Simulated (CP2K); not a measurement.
# HF/3-21G run of CH2S (SMILES C=S)

Aim: the vertical singlet–triplet gap of CH2S at HF/3-21G, from 2 runs. 

Program for the calculation: CP2K 2026.2.

6 further runs of the same task are left out: 3 that didn't finish, 3 set aside as unsound or not needed.

**Measured values to compare with.**

From NIST CCCBDB, for the gas: dipole moment 1.65 D.

The runs below are set against these values where they give the same quantity.

## (1) Starting point

CH2S: 4 atoms, total charge 0, spin state singlet. As SMILES, `C=S`. The coordinates come from a PBE0-D4/def2-TZVP relaxation.

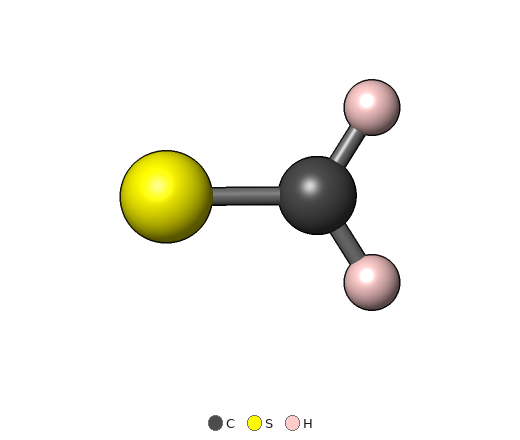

Viewed from a chosen angle; carbon dark grey, sulfur yellow, hydrogen pink.

## (2) A single-point energy at HF/3-21G

job.inp

```
&GLOBAL
 PROJECT_NAME job
 RUN_TYPE ENERGY
 PRINT_LEVEL MEDIUM
&END GLOBAL

&FORCE_EVAL
 METHOD Quickstep
 &DFT
  BASIS_SET_FILE_NAME ./3_21g.basis
  POTENTIAL_FILE_NAME POTENTIAL
  # Quickstep
  &QS
   METHOD GAPW
   EPS_DEFAULT 1.0E-10
  &END QS
  &MGRID
   CUTOFF 280
   REL_CUTOFF 50
   NGRIDS 4
  &END MGRID
  # cluster boundary conditions
  &POISSON
   PERIODIC NONE
   POISSON_SOLVER MULTIPOLE
  &END POISSON
  &SCF
   SCF_GUESS ATOMIC
   EPS_SCF 1.0E-06
   MAX_SCF 50
   &OT
    MINIMIZER DIIS
    PRECONDITIONER FULL_ALL
   &END OT
   &OUTER_SCF
    EPS_SCF 1.0E-06
    MAX_SCF 10
   &END OUTER_SCF
  &END SCF
  &XC
   &XC_FUNCTIONAL NONE
   &END XC_FUNCTIONAL
   &HF
    FRACTION 1
    &SCREENING
     EPS_SCHWARZ 1.0E-10
    &END SCREENING
    &MEMORY
     MAX_MEMORY 1050
    &END MEMORY
   &END HF
  &END XC
  &PRINT
   &MOMENTS
    PERIODIC F
    REFERENCE COM
    MAX_MOMENT 1
   &END MOMENTS
   &MO_CUBES
    NLUMO 1
    NHOMO -1
    WRITE_CUBE F
   &END MO_CUBES
   &LOWDIN ON
   &END LOWDIN
   &HIRSHFELD OFF
   &END HIRSHFELD
  &END PRINT
 &END DFT
 # atoms, cell and kinds
 &SUBSYS
  # vacuum box
  &CELL
   ABC 9.3 7.7 8.7
   PERIODIC NONE
  &END CELL
  &COORD
   SCALED T
   C    0.47158441   0.48195390   0.52451379
   S    0.62260484   0.54560065   0.59201954
   H    0.37739516   0.46328506   0.59730345
   H    0.45608763   0.45439935   0.40269655
  &END COORD
  &KIND C
   BASIS_SET 3-21G
   POTENTIAL ALL
   LEBEDEV_GRID 194
   RADIAL_GRID 100
  &END KIND
  &KIND S
   BASIS_SET 3-21G
   POTENTIAL ALL
   LEBEDEV_GRID 194
   RADIAL_GRID 100
  &END KIND
  &KIND H
   BASIS_SET 3-21G
   POTENTIAL ALL
   LEBEDEV_GRID 194
   RADIAL_GRID 100
  &END KIND
 &END SUBSYS
&END FORCE_EVAL
```

Run with:

```
OMP_NUM_THREADS=1 cp2k.psmp job.inp > job.out
```

Log, shortened:

```text
CP2K| version string:                                       CP2K version 2026.2
[...]
 GLOBAL| Method name                                                        CP2K
[...]
 GLOBAL| Run type                                                         ENERGY
[...]
 DFT| Spin restricted Kohn-Sham (RKS) calculation                            RKS
 DFT| Multiplicity                                                             1
[...]
 DFT| Charge                                                                   0
[...]
 QS| Method:                                                                GAPW
[...]
 QS| Density cutoff [a.u.]:                                                140.0
[...]
 QS| Relative density cutoff [a.u.]:                                        25.0
[...]
                             - Atoms:                                          4
[...]
                             - Spherical basis functions:                     26
[...]
 Number of electrons:                                                         24
[...]
     1 OT DIIS     0.15E+00    0.4     0.73713070      -419.1303257416 -4.19E+02
[...]
     7 OT DIIS     0.15E+00    0.1     0.00000054      -434.3358490733 -3.75E-10
  *** SCF run converged in     7 steps ***
[...]
  Overlap energy of the core charge distribution:               0.00000272274836
  Self energy of the core charge distribution:               -203.87718666563003
  Core Hamiltonian energy:                                   -232.67318876614755
  Hartree energy:                                              60.33598339987108
  Exchange-correlation energy:                                  0.00000000000000
  Hartree-Fock Exchange energy:                               -30.81520931985198
[...]
                     Mulliken Population Analysis
 #  Atom  Element  Kind  Atomic population                           Net charge
       1     C        1          6.721851                             -0.721851
       2     S        2         15.805514                              0.194486
       3     H        3          0.736834                              0.263166
       4     H        3          0.735801                              0.264199
 # Total charge                             24.000000                 -0.000000
[...]
  Dipole moment [Debye]
    X= -0.2049129E+01 Y= -0.7189994E+00 Z= -0.8632928E+00  Total=      2.3369137
[...]
 HOMO - LUMO gap [eV] :   11.039928
 ENERGY| Total FORCE_EVAL ( QS ) energy [hartree]           -434.335849073274744
[...]
```

Wall time 8.1 s (1 thread of Arm Neoverse V2, shared host); peak memory 0.38 GiB.

## (3) The triplet at the same level

molecule.xyz

```xyz
4

C     -0.096100    -0.033540    -0.040190
S      1.308390     0.456540     0.547110
H     -0.972060    -0.177290     0.593080
H     -0.240220    -0.245710    -1.100000
```

run.inp

```
&global
  project_name run
  run_type ENERGY
  print_level MEDIUM
&end

&force_eval
  method QS
  &dft
    basis_set_file_name ./3_21g.basis
    potential_file_name POTENTIAL
    multiplicity 3
    uks T
    &qs
      method GAPW
      eps_default 1.0E-10
    &end
    &mgrid
      cutoff 280
      rel_cutoff 50
      ngrids 4
    &end
    &poisson
      periodic NONE
      poisson_solver MULTIPOLE
    &end
    &scf
      scf_guess ATOMIC
      eps_scf 1.0E-07
      max_scf 80
      added_mos 5
      &diagonalization
        algorithm STANDARD
      &end
      &mixing
        method DIRECT_P_MIXING
        alpha 0.4
      &end
    &end
    &xc
      &xc_functional NONE
      &end
      &hf
        fraction 1
        &screening
          eps_schwarz 1.0E-10
        &end
        &memory
          max_memory 1050
        &end
      &end
    &end
    &print
      &moments
        periodic F
        reference COM
        max_moment 1
      &end
      &mo ON
        energies T
        occupation_numbers T
        ndigits 6
        &each
          qs_scf 0
        &end
        add_last NUMERIC
      &end
      &lowdin ON
      &end
      &hirshfeld OFF
      &end
    &end
  &end
  &subsys
    &cell
      abc 9.3 7.7 8.7
      periodic NONE
    &end
    &topology
      coord_file_name molecule.xyz
      coord_file_format XYZ
      &center_coordinates
      &end
    &end
    &kind C
      basis_set 3-21G
      potential ALL
      lebedev_grid 194
      radial_grid 100
    &end
    &kind S
      basis_set 3-21G
      potential ALL
      lebedev_grid 194
      radial_grid 100
    &end
    &kind H
      basis_set 3-21G
      potential ALL
      lebedev_grid 194
      radial_grid 100
    &end
  &end
&end
```

Run with:

```
OMP_NUM_THREADS=1 cp2k.psmp run.inp > run.out
```

Log, shortened:

```text
CP2K| version string:                                       CP2K version 2026.2
[...]
 GLOBAL| Method name                                                        CP2K
[...]
 GLOBAL| Run type                                                         ENERGY
[...]
 DFT| Spin unrestricted (spin-polarized) Kohn-Sham calculation               UKS
 DFT| Multiplicity                                                             3
[...]
 DFT| Charge                                                                   0
[...]
 QS| Method:                                                                GAPW
[...]
 QS| Density cutoff [a.u.]:                                                140.0
[...]
 QS| Relative density cutoff [a.u.]:                                        25.0
[...]
                             - Atoms:                                          4
[...]
                             - Spherical basis functions:                     26
[...]
 Number of electrons:                                                         13
[...]
     1 P_Mix/Diag. 0.40E+00    0.4     0.34846106      -434.9176136805 -4.35E+02
[...]
    25 DIIS/Diag.  0.82E-07    0.2     0.00000009      -434.2934908932 -2.84E-13
  *** SCF run converged in    25 steps ***
[...]
  Overlap energy of the core charge distribution:               0.00000272274962
  Self energy of the core charge distribution:               -203.87718666563003
  Core Hamiltonian energy:                                   -232.45736147492502
  Hartree energy:                                              60.20196654376002
  Exchange-correlation energy:                                  0.00000000000000
  Hartree-Fock Exchange energy:                               -30.90777590604322
[...]
  Ideal and single determinant S**2 :                    2.000000       2.010699
[...]
                     Mulliken Population Analysis
 #  Atom  Element  Kind  Atomic population (alpha,beta) Net charge  Spin moment
       1     C        1         3.935453     2.963486    -0.898939     0.971966
       2     S        2         8.365462     7.268302     0.366236     1.097160
       3     H        3         0.349448     0.383993     0.266559    -0.034545
       4     H        3         0.349637     0.384219     0.266144    -0.034581
 # Total charge and spin       13.000000    11.000000    -0.000000     2.000000
[...]
 ENERGY| Total FORCE_EVAL ( QS ) energy [hartree]           -434.293490893218177
[...]
```

Wall time 5.7 s (1 thread of Arm Neoverse V2, shared host); peak memory 0.39 GiB.

## (4) Results

At HF/3-21G:

```
                                        quantity          value
                           singlet: total energy  -434.33585 Eh
                          singlet: dipole moment         2.34 D
                            singlet: HOMO energy       -9.58 eV
                            singlet: LUMO energy        1.46 eV
                          singlet: HOMO–LUMO gap       11.04 eV
                           triplet: total energy  -434.29349 Eh
                          triplet: dipole moment         1.13 D
     triplet: HOMO energy (highest over α and β)       -8.23 eV
      triplet: LUMO energy (lowest over α and β)        0.29 eV
                                   triplet: ⟨S²⟩          2.011
vertical energy of the triplet above the singlet       1.153 eV
```

In words: At this shape the triplet lies 1.15 eV (27 kcal/mol) above the singlet. At HF/3-21G: Experiment gives 1.65 D for the dipole moment (NIST CCCBDB), so the computed value is 0.69 D (42 %) too high.
